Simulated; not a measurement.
# CrAuS2 (R-3m): other levels of theory at one geometry

Task: rerun one cell of CrAuS2 (R-3m) with changes to spin–orbit coupling, and weigh what each level gives against its time.

Computed with an electronic-structure code (DFT at several levels, plane waves, PAW, unless a step's input says otherwise).

### 1 The system as given

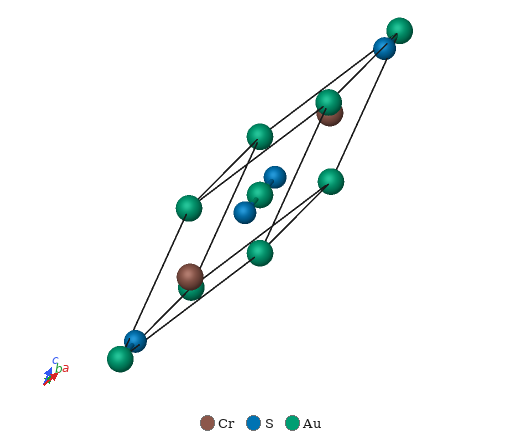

The starting structure, seen slightly off an axis (chromium brown, sulfur blue, gold teal). Atoms on the faces are drawn again on the opposite ones.

As a file:

```cif
data_structure
_symmetry_space_group_name_H-M 'R-3m:H'
_symmetry_Int_Tables_number 166
_cell_length_a 3.6312
_cell_length_b 3.6312
_cell_length_c 21.3416
_cell_angle_alpha 90.000
_cell_angle_beta 90.000
_cell_angle_gamma 120.000
_cell_volume 243.70
loop_
_atom_site_label
_atom_site_type_symbol
_atom_site_symmetry_multiplicity
_atom_site_Wyckoff_symbol
_atom_site_fract_x
_atom_site_fract_y
_atom_site_fract_z
_atom_site_occupancy
Cr1 Cr 3 b 0.66667 0.33333 0.83333 1
S1 S 6 c 0.00000 0.00000 0.89197 1
Au1 Au 3 a 0.00000 0.00000 0.00000 1
```

This cell comes from an earlier session at PBE+U (U_eff = 3.7 eV on Cr 3d): 20.309 Å³/atom at 0.00 GPa, on a 8×8×8 mesh, gap on the mesh 0.85 eV, moments in the atoms' spheres Cr 3.01, -3.01; S 0.15, -0.15 μB. The large moments point both ways and cancel.

Levels to run: PBE+U+SOC with U = 3.7 eV on Cr 3d, moments along [001]. Hardware: 4 threads of Arm Neoverse V2, shared host.

### 2 Seeding on a coarse mesh: PBE+U+SOC with U = 3.7 eV on Cr 3d, moments along [001]

The input, input.yaml:

```yaml
crystal:
  lattice:
    - [0.0, 2.0964816888, 14.22774083]
    - [-1.8156064011, -1.0482408444, 14.22774083]
    - [1.8156064011, -1.0482408444, 14.22774083]
  atoms:
    - { symbol: Cr, position: [0.25, 0.25, 0.25], spin: 3.0, spin_axis: [0.0, 0.0, 1.0] }
    - { symbol: S, position: [0.4459857023, 0.4459857023, 0.4459857023] }
    - { symbol: S, position: [0.0540142977, 0.0540142977, 0.0540142977] }
    - { symbol: Au, position: [-3.8e-09, -3.8e-09, -3.8e-09] }
    - { symbol: Cr, position: [0.75, 0.75, 0.75], spin: 3.0, spin_axis: [0.0, 0.0, -1.0] }
    - { symbol: S, position: [0.9459856951, 0.9459856951, 0.9459856951] }
    - { symbol: S, position: [0.5540143049, 0.5540143049, 0.5540143049] }
    - { symbol: Au, position: [0.5000000038, 0.5000000038, 0.5000000038] }
basis:
  ecutwfc: 420
  ecutrho_ratio: 4
kpoints:
  mp_grid: { grid: [5, 5, 5] }
hamiltonian:
  xc: pbe
  hubbard: { sites: [{ species: Cr, l: d, u_eff: 3.7 }] }
scf:
  occupations: { method: gaussian, width: 0.05 }
output:
  forces: true
  stress: true
  eigenvalues: true
  populations: true
  hubbard: { sites: [{ species: Cr, l: d }] }
magnetization:
  noncollinear: true
  spin_orbit: true
```

Started as:

```sh
> dft run input.yaml --threads 4 --pin off --max-ram 10240MiB --backend cpu --events-out ev --progress --plain --runs-dir out
```

Output:

```text
Warning: output.stress: scf.convergence.dr2_threshold = 1e-7 eV (the SCF's general default) is looser than the 8e-10 eV advised for a printed stress (1e-10 eV for each atom of the cell: 8). What an SCF threshold leaves in a stress goes as its square root, and in the free energy as the threshold itself, and one threshold admits the most on a small cell: of the crystals measured, under no hybrid functional and no lock of the moments, on runs that ended without the residual-converged pass, on stresses that held no estimate of that error, the worst erred by over 100 MPa in a component at 1e-7 eV an atom and by under 5 at 1e-10. Set scf.convergence.dr2_threshold to 8e-10 eV or tighter. The threshold is an SCF's pass mark: one that does not reach it within its budget of iterations ends unconverged, or closes short of it on a stop that the run arms, and scf.convergence.dr2_threshold's page says what that costs each kind of run
Warning: RAYON_NUM_THREADS=4 ignored (pool sized by the plan → 4); use --threads N
basis.fft_grid_basis auto: the FFT boxes are laid along the combinations [[1, 0, -1], [0, 1, -1], [0, 0, 1]] of the cell's own vectors, 3.631, 3.631 and 14.381 Å long. The dense box has 25×25×100 points. Along the cell's own vectors, as sized, it would have 100×100×100, 16.00 times as many. Of the 12 symmetry operations that the crystal satisfies within crystal.symmetry.tolerance (time reversal apart; of a slab, those that keep its plane) the dense box along the cell's own vectors carries 12, and the one as laid loses 10 of those. basis.fft_grid_basis: typed keeps the cell's own vectors: state it where this run's energies or levels are differenced outside the engine with another run's, or held beside a run that keeps those vectors.
Cr: projections on atomic orbitals take those of the free atom [Ne] 3s2 3p6 3d5 4s1, of charge +0.00 (hamiltonian.pseudopotentials.projection_atoms); the dataset's partial waves leave at most 4.0e-10 of an orbital's norm unspanned inside its sphere
S: projections on atomic orbitals take those of the free atom [Ne] 3s2 3p4, of charge +0.00 (hamiltonian.pseudopotentials.projection_atoms); the dataset's partial waves leave at most 1.5e-11 of an orbital's norm unspanned inside its sphere
Au: projections on atomic orbitals take those of the free atom [Kr 4d10 4f14] 5s2 5p6 5d10 6s1, of charge +0.00 (hamiltonian.pseudopotentials.projection_atoms); the dataset's partial waves leave at most 4.6e-6 of an orbital's norm unspanned inside its sphere
Engine: dft, aarch64-unknown-linux-gnu
Pseudopotentials: kind: paw_fr
Pseudopotential: Cr, paw_fr, valence charge 14, recommended cutoff 420 eV (normal), Cr.paw#standard-fr
Pseudopotential: S, paw_fr, valence charge 6, recommended cutoff 420 eV (normal), S.paw#standard-fr
Pseudopotential: Au, paw_fr, valence charge 19, recommended cutoff 420 eV (normal), Au.paw#standard-fr
Functional definition: PBE
  parameter kappa = 0.804
  parameter beta = 0.06672455060314922
  exchange = pbe_x(kappa = kappa, mu = beta*pi^2/3)
  correlation = pbe_c(beta = beta)
Crystal: 8 atoms, lattice volume = 162.469 Å³
Basis set: ecut = 420 eV, 3107 PW (Γ), FFT grids on a1−a3, a2−a3, a3, exchange–correlation on 50×50×200 points (8 copies of the dense FFT grid, shifted against one another)
Bands: 108, of which v1, the nominal top of the filled ones, is band 90 counted from 1 (89 counted from 0)
Symmetry: 12 space group operations + 12 with time reversal
Magnetic group: BNS 167.108 (UNI 1338), of the structure as read, at distance tolerance 5.5e-5 Å
k-points: 19 of 125
Projection manifold: j_resolved (fully-relativistic pseudo-atomic orbitals)
Non-local potential: Cr, projectors of the file, l = 0: 3, l = 1: 4, l = 2: 6, l = 3: 2
Non-local potential: S, projectors of the file, l = 0: 2, l = 1: 4, l = 2: 4
Non-local potential: Au, projectors of the file, l = 0: 3, l = 1: 4, l = 2: 4, l = 3: 2
PAW form: soft (Blöchl's): semilocal exchange-correlation on the pseudo side does not see the compensation charge
PAW one-centre angular grid: Cr, 590 points (default); XC on 64 Gauss nodes
PAW one-centre angular grid: S, 110 points (default); XC on 64 Gauss nodes
PAW one-centre angular grid: Au, 590 points (default); XC on 64 Gauss nodes
Initial density: superposition of atomic densities (chi_scale 0.1, normalization cell, long waves kept (reshape's long-wave potential 0.29 eV rms))
Starting moments: Σ|m| = 6 μB on 2 of 8 sites
Initial wavefunctions: pseudopotential atomic-orbital guess
Functional: x = pbe(κ = 0.804, μ = 0.2195149727645171), c = pbe(β = 0.06672455060314922)
SCF iter   1: F=—  HF=-36752.612309 eV  |F-HF|=—  |Δ(HF+E_count)|=         —  Δρ=2.54e-1  dr2=3.72e2  dr2_m=1.91e-1  ethr=3.10e-3  |M|=1.60e-15 ∫|m|=6.88e0 μB  |m|>n=0.0e0 m-floor=0.0e0 τ_xc=2.5e-15 mc-row=0.0e0 uncertified=2  β_m=1.00  ⟨swp⟩=8.1  Hψ=9768  notcnv=0  defer=1
preconditioner: auto → Kerker (q_TF=auto, 2.473 Å⁻¹)  [metal: Δε(μ)=0.006 eV  Ē_g=6.818 eV  σ=0.050 eV  W_gap=0.07  n_scr=46 (ndim 8)  ℏωp=22.2 eV  f_vac=0.002  D(μ)=14.86/eV (n_scr^D=192)]
spin=Noncollinear: Kerker preconditioning applied to the charge; magnetization (m_x, m_y, m_z) channels mix plain (no charge-response kernel on spin).
SCF iter   2: F=—  HF=-36740.106898 eV  |F-HF|=—  |Δ(HF+E_count)|=    1.25e1  Δρ=1.20e-1  dr2=2.19e1  dr2_m=7.95e-1  ethr=3.10e-3  |M|=2.75e-16 ∫|m|=6.67e0 μB  |m|>n=0.0e0 m-floor=0.0e0 τ_xc=9.0e-3 mc-row=0.0e0  β_m=0.30  ⟨swp⟩=4.0  Hψ=5159  notcnv=0  defer=140
preconditioner: auto → Resta (q_TF=auto, 2.473 Å⁻¹)  ε∞=8.6  [insulator: Δε(μ)=1.251 eV  Ē_g=8.055 eV  σ=0.050 eV  W_gap=1.00  n_scr=46 (ndim 8)  ℏωp=22.2 eV  f_vac=0.000  D(μ)=0.00/eV (n_scr^D=0)  ε∞_Penn≈8.6]
spin=Noncollinear: Resta preconditioning applied to the charge; magnetization (m_x, m_y, m_z) channels mix plain (no charge-response kernel on spin).
SCF iter   3: F=—  HF=-36737.302430 eV  |F-HF|=—  |Δ(HF+E_count)|=    2.80e0  Δρ=4.89e-2  dr2=4.31e0  dr2_m=3.21e-1  ethr=3.10e-3  |M|=1.08e-15 ∫|m|=7.35e0 μB  |m|>n=0.0e0 m-floor=0.0e0 τ_xc=5.8e-3 mc-row=0.0e0  β_m=1.00  ⟨swp⟩=3.0  Hψ=4214  notcnv=0  defer=234
SCF iter   4: F=—  HF=-36737.275212 eV  |F-HF|=—  |Δ(HF+E_count)|=   2.72e-2  Δρ=2.06e-2  dr2=1.37e0  dr2_m=1.58e-1  ethr=3.10e-3  |M|=1.93e-15 ∫|m|=8.07e0 μB  |m|>n=0.0e0 m-floor=0.0e0 τ_xc=7.7e-3 mc-row=0.0e0  β_m=1.00  ⟨swp⟩=2.5  Hψ=3965  notcnv=0  defer=242
SCF iter   5: F=—  HF=-36737.252929 eV  |F-HF|=—  |Δ(HF+E_count)|=   2.23e-2  Δρ=1.64e-2  dr2=4.58e-1  dr2_m=3.44e-2  ethr=1.53e-3  |M|=1.03e-15 ∫|m|=7.90e0 μB  |m|>n=0.0e0 m-floor=0.0e0 τ_xc=9.3e-3 mc-row=0.0e0  β_m=0.30  ⟨swp⟩=3.3  Hψ=3215  notcnv=0  defer=246
SCF iter   6: F=—  HF=-36737.324136 eV  |F-HF|=—  |Δ(HF+E_count)|=   7.12e-2  Δρ=5.09e-3  dr2=5.01e-2  dr2_m=7.60e-4  ethr=5.09e-4  |M|=8.18e-16 ∫|m|=8.03e0 μB  |m|>n=0.0e0 m-floor=0.0e0 τ_xc=9.0e-3 mc-row=0.0e0  β_m=1.00  ⟨swp⟩=2.6  Hψ=3751  notcnv=0  defer=240
SCF iter   7: F=—  HF=-36737.392018 eV  |F-HF|=—  |Δ(HF+E_count)|=   6.79e-2  Δρ=1.58e-3  dr2=3.73e-3  dr2_m=7.56e-4  ethr=5.57e-5  |M|=1.27e-15 ∫|m|=7.99e0 μB  |m|>n=0.0e0 m-floor=0.0e0 τ_xc=1.0e-2 mc-row=0.0e0  β_m=0.30  ⟨swp⟩=3.0  Hψ=3291  notcnv=0  defer=236
SCF iter   8: F=—  HF=-36737.432787 eV  |F-HF|=—  |Δ(HF+E_count)|=   4.08e-2  Δρ=1.56e-3  dr2=2.09e-3  dr2_m=9.05e-4  ethr=4.14e-6  |M|=1.13e-15 ∫|m|=7.96e0 μB  |m|>n=0.0e0 m-floor=0.0e0 τ_xc=9.9e-3 mc-row=0.0e0  β_m=0.30  ⟨swp⟩=2.0  Hψ=2788  notcnv=0  defer=238
SCF iter   9: F=—  HF=-36737.455410 eV  |F-HF|=—  |Δ(HF+E_count)|=   2.26e-2  Δρ=1.28e-3  dr2=3.32e-4  dr2_m=6.12e-4  ethr=2.32e-6  |M|=5.31e-16 ∫|m|=7.94e0 μB  |m|>n=0.0e0 m-floor=0.0e0 τ_xc=9.9e-3 mc-row=0.0e0  β_m=0.30  ⟨swp⟩=2.1  Hψ=3228  notcnv=0  defer=238
SCF iter  10: F=—  HF=-36737.467619 eV  |F-HF|=—  |Δ(HF+E_count)|=   1.22e-2  Δρ=1.70e-3  dr2=1.24e-3  dr2_m=1.08e-3  ethr=3.69e-7  |M|=1.10e-16 ∫|m|=7.91e0 μB  |m|>n=0.0e0 m-floor=0.0e0 τ_xc=9.9e-3 mc-row=0.0e0  β_m=0.30  ⟨swp⟩=2.0  Hψ=3488  notcnv=0  defer=238
[... 1 line left out ...]
SCF iter  12: F=—  HF=-36737.479021 eV  |F-HF|=—  |Δ(HF+E_count)|=   4.44e-3  Δρ=1.74e-3  dr2=4.13e-3  dr2_m=1.12e-3  ethr=3.69e-7  |M|=1.10e-15 ∫|m|=7.87e0 μB  |m|>n=0.0e0 m-floor=0.0e0 τ_xc=1.0e-2 mc-row=0.0e0  β_m=0.30  ⟨swp⟩=2.0  Hψ=2688  notcnv=0  defer=238
SCF iter  13: F=—  HF=-36737.481447 eV  |F-HF|=—  |Δ(HF+E_count)|=   2.43e-3  Δρ=1.58e-3  dr2=3.94e-3  dr2_m=9.26e-4  ethr=3.69e-7  |M|=3.41e-15 ∫|m|=7.85e0 μB  |m|>n=0.0e0 m-floor=0.0e0 τ_xc=1.0e-2 mc-row=0.0e0  β_m=0.30  ⟨swp⟩=2.0  Hψ=2773  notcnv=0  defer=238
SCF iter  14: F=—  HF=-36737.482499 eV  |F-HF|=—  |Δ(HF+E_count)|=   1.05e-3  Δρ=1.17e-3  dr2=9.79e-4  dr2_m=5.11e-4  ethr=3.69e-7  |M|=5.17e-16 ∫|m|=7.84e0 μB  |m|>n=0.0e0 m-floor=0.0e0 τ_xc=1.1e-2 mc-row=0.0e0  β_m=0.30  ⟨swp⟩=2.0  Hψ=3150  notcnv=0  defer=238
SCF iter  15: F=—  HF=-36737.483381 eV  |F-HF|=—  |Δ(HF+E_count)|=   8.82e-4  Δρ=1.07e-3  dr2=9.64e-4  dr2_m=4.26e-4  ethr=3.69e-7  |M|=1.79e-15 ∫|m|=7.83e0 μB  |m|>n=0.0e0 m-floor=0.0e0 τ_xc=1.1e-2 mc-row=0.0e0  β_m=0.30  ⟨swp⟩=2.0  Hψ=2496  notcnv=0  defer=238
Mixer restart at iter 15: flushing history
spin-set hold released at iteration 15 (site moments' squared step at or under half its running peak, from the soft ceiling on): the magnetisation degrees of freedom join the quasi-Newton model from the next iteration; the mixer history was flushed
SCF iter  16: F=—  HF=-36737.483815 eV  |F-HF|=—  |Δ(HF+E_count)|=   4.34e-4  Δρ=7.82e-4  dr2=8.76e-5  dr2_m=2.28e-4  ethr=3.69e-7  |M|=3.35e-16 ∫|m|=7.82e0 μB  |m|>n=0.0e0 m-floor=0.0e0 τ_xc=1.1e-2 mc-row=0.0e0  β_m=0.51  ⟨swp⟩=2.0  Hψ=3134  notcnv=0  defer=238
SCF iter  17: F=—  HF=-36737.484792 eV  |F-HF|=—  |Δ(HF+E_count)|=   9.77e-4  Δρ=7.27e-4  dr2=2.89e-4  dr2_m=1.97e-4  ethr=9.73e-8  |M|=1.78e-15 ∫|m|=7.79e0 μB  |m|>n=0.0e0 m-floor=0.0e0 τ_xc=1.2e-2 mc-row=0.0e0  β_m=0.42  ⟨swp⟩=2.1  Hψ=3586  notcnv=0  defer=238
SCF iter  18: F=—  HF=-36737.485103 eV  |F-HF|=—  |Δ(HF+E_count)|=   3.11e-4  Δρ=3.53e-4  dr2=3.75e-6  dr2_m=4.64e-5  ethr=9.73e-8  |M|=3.79e-16 ∫|m|=7.77e0 μB  |m|>n=0.0e0 m-floor=0.0e0 τ_xc=1.2e-2 mc-row=0.0e0  β_m=0.80  ⟨swp⟩=2.2  Hψ=3468  notcnv=0  defer=238
SCF iter  19: F=—  HF=-36737.485194 eV  |F-HF|=—  |Δ(HF+E_count)|=   9.07e-5  Δρ=9.68e-6  dr2=1.32e-7  dr2_m=3.73e-8  ethr=4.16e-9  |M|=5.41e-16 ∫|m|=7.75e0 μB  |m|>n=0.0e0 m-floor=0.0e0 τ_xc=1.3e-2 mc-row=0.0e0  β_m=0.87  ⟨swp⟩=3.0  Hψ=4559  notcnv=0  defer=238
SCF iter  20: F=-36737.485194 eV  HF=-36737.485194 eV  |F-HF|=6.98e-9  |Δ(HF+E_count)|=   1.39e-7  Δρ=3.23e-6  dr2=1.39e-8  dr2_m=3.48e-9  ethr=1.11e-10  |M|=5.46e-16 ∫|m|=7.75e0 μB  |m|>n=0.0e0 m-floor=0.0e0 τ_xc=1.3e-2 mc-row=0.0e0  ⟨swp⟩=11.7  Hψ=10080  notcnv=0
SCF 1 converged in 20 iterations: F = -36737.485194 eV  dr2 = 1.39e-8
SCF converged after 20 iterations
Magnetization: |M| = 0.0000 μB,  M = (-0.0000, +0.0000, -0.0000) μB
Absolute magnetization: 7.7559 μB (∫|m|, with the PAW one-centre terms)
  site 0: m = (+0.0000, -0.0000, +3.0158) μB, |m| = 3.0158 μB  (R = 1.01 Å)
  site 1: m = (+0.0000, -0.0000, +0.1513) μB, |m| = 0.1513 μB  (R = 0.95 Å)
  site 2: m = (+0.0000, -0.0000, +0.1513) μB, |m| = 0.1513 μB  (R = 0.95 Å)
  site 3: m = (+0.0000, -0.0000, -0.0000) μB, |m| = 0.0000 μB  (R = 0.95 Å)
  site 4: m = (-0.0000, +0.0000, -3.0158) μB, |m| = 3.0158 μB  (R = 1.01 Å)
  site 5: m = (-0.0000, +0.0000, -0.1513) μB, |m| = 0.1513 μB  (R = 0.95 Å)
  site 6: m = (-0.0000, +0.0000, -0.1513) μB, |m| = 0.1513 μB  (R = 0.95 Å)
  site 7: m = (+0.0000, -0.0000, +0.0000) μB, |m| = 0.0000 μB  (R = 0.95 Å)
Free energy (F): -36737.485194 eV
Harris-Foulkes:  -36737.485194 eV  (|F-HF|=6.98e-9)
Internal energy: -36737.485194 eV  (E = F + TS)
E sigma→0 (E₀):  -36737.485194 eV
Fermi energy:    9.493036 eV
--- Per-component energies (eV) ---
  E_band       = -1349.441817
  E_kinetic    = 2318.710790
  E_local      = -9608.268821  (includes V_loc(G=0)·N_el)
  E_nonlocal   = 396.725615
  E_hartree    = 4009.945877
  E_xc         = -1120.928603
  E_vxc        = -1252.267927  (∫ρ·V_xc dr)
  E_hubbard    = 3.854437  (on-site DFT+U / exact-exchange correction)
  E_vhub       = -9.496563  (the Hubbard potential's part of the band-sum identity)
  E_paw        = -24265.068695  (= ΣΔE_a)
  E_vpaw       = -1214.732911  (= ΣTr[D̂ρ^β])
  E_aug_tail   = 0.003377  (compensation charges beyond the density's cutoff)
  E_ewald      = -8472.459171
  E_smearing   = -0.000000  (= −TS)
  E_closure    = 0.000000  (closes the sum)
  Σ components = -36737.485194   (vs F -36737.485194, Δ=0.00e0)
--- Hubbard shell moments (per corrected site; Tr N, ν in electrons; μ in μ_B) ---
  shell 0: Tr N=4.6501  μ_S=(+0.0000, -0.0000, +3.3934)  μ_L=(-0.0000, -0.0000, -0.0063)  μ=(+0.0000, -0.0000, +3.3871)  ν=0.0216 along (+0.000, -0.000, +1.000)
  shell 1: Tr N=4.6501  μ_S=(-0.0000, +0.0000, -3.3934)  μ_L=(+0.0000, +0.0000, +0.0063)  μ=(-0.0000, +0.0000, -3.3871)  ν=0.0216 along (-0.000, -0.000, -1.000)
--- Forces (eV/Å), atoms counted from 1 ---
  atom   1  Cr     0.00000000     0.00000000     0.00000000
  atom   2  S      0.00000000    -0.00000000     0.07140597
  atom   3  S     -0.00000000     0.00000000    -0.07140597
  atom   4  Au     0.00000000     0.00000000     0.00000000
  atom   5  Cr     0.00000000     0.00000000     0.00000000
  atom   6  S      0.00000000    -0.00000000     0.07140597
  atom   7  S     -0.00000000     0.00000000    -0.07140597
  atom   8  Au     0.00000000    -0.00000000    -0.00000000
  max |Σ_I F_I| component: 2.40e-18 eV/Å
--- Stress (GPa, compression-positive) ---
       -0.027628      -0.000000       0.000000
       -0.000000      -0.027628       0.000000
        0.000000      -0.000000      -0.689441
  P = ⅓ Tr σ = -0.2482 GPa (-2.482 kbar)
--- Band table (eV; the first three rows and the last of 19) ---
  k-point 0: bands = ["-95.2797", "-95.2797", "-95.2797", "-95.2797", "-64.0150", "-64.0150", "-60.7150", "-60.7150", "-59.0379", "-59.0379", "-59.0379", "-59.0379", "-42.6966", "-42.6966", "-42.6966", "-42.6966", "-42.3351", "-42.3351", "-42.3351", "-42.3351", "-35.7656", "-35.7656", "-35.4439", "-35.4439", "-35.0114", "-35.0114", "-32.3643", "-32.3643", "-32.0598", "-32.0598", "-31.7592", "-31.7592", "-4.9953", "-4.9953", "-4.7317", "-4.7317", "-3.8574", "-3.8574", "-3.3457", "-3.3457", "1.9019", "1.9019", "3.7360", "3.7360", "3.9406", "3.9406", "4.5341", "4.5341", "4.6163", "4.6163", "4.8927", "4.8927", "5.0038", "5.0038", "5.1952", "5.1952", "5.2165", "5.2165", "5.6400", "5.6400", "5.7483", "5.7483", "6.0151", "6.0151", "6.2264", "6.2264", "6.3044", "6.3044", "6.3058", "6.3058", "6.5063", "6.5063", "6.8608", "6.8608", "6.9062", "6.9062", "6.9246", "6.9246", "7.1143", "7.1143", "7.2052", "7.2052", "8.1630", "8.1630", "8.2616", "8.2616", "8.8942", "8.8942", "9.1061", "9.1061", "11.0688", "11.0688", "11.1459", "11.1459", "11.2522", "11.2522", "11.8671", "11.8671", "11.9047", "11.9047", "12.6219", "12.6219", "13.1081", "13.1081", "13.2532", "13.2532", "13.2562", "13.2562"]
[... 3 lines left out ...]
Occupation matrices written to <dir>
--- Löwdin populations: 8 sites ---
  site symbol       q [e]
     0     Cr     13.1868
     1      S      6.4417
     2      S      6.4417
     3     Au     18.6826
     4     Cr     13.1868
     5      S      6.4417
     6      S      6.4417
     7     Au     18.6826
  spilling = 0.005492 (of n_electrons = 90.000000)
--- Occupation matrices: 2 shells (run DFT+U table (all-electron-ortho-atomic); ε = 8.17e-3) ---
  Cr0 d_3D: site group D3d (-3m)
  Cr0 d_3D spinor Tr n = 4.6501  λ = 0.037 0.053 0.054 0.242 0.243 0.529 0.534 0.986 0.987 0.987  [z2 1.00 E1/2g(1.00) | 2× x2-y2 0.33 E1/2g(0.50) | 2× xz 0.33 E1/2g(0.50) | 2× xz 0.34 E1/2g(0.50) | 3× z2 0.33 E1/2g(0.67)]
  Cr4 d_3D: site group D3d (-3m)
  Cr4 d_3D spinor Tr n = 4.6501  λ = 0.037 0.053 0.054 0.242 0.243 0.529 0.534 0.986 0.987 0.987  [z2 1.00 E1/2g(1.00) | 2× x2-y2 0.33 E1/2g(0.50) | 2× xz 0.33 E1/2g(0.50) | 2× xz 0.34 E1/2g(0.50) | 3× z2 0.33 E1/2g(0.67)]
  Tr n, λ and their labels are of the run-group-symmetrised matrices; stabiliser: 24 of 48 elements of G0×{1,Θ} (closed), max defect 4.2e-15 at τ = 1.7e-3
```

Run time: 70 s. Hardware: 4 threads of Arm Neoverse V2, shared host; peak memory 2.1 GiB.

Result: volume 20.309 Å³/atom, pressure -0.25 GPa, gap on the mesh 0.78 eV, moments in the atoms' spheres Cr 3.02, -3.02; S 0.15, -0.15 μB.

(Part 1 of 2 ends here.)
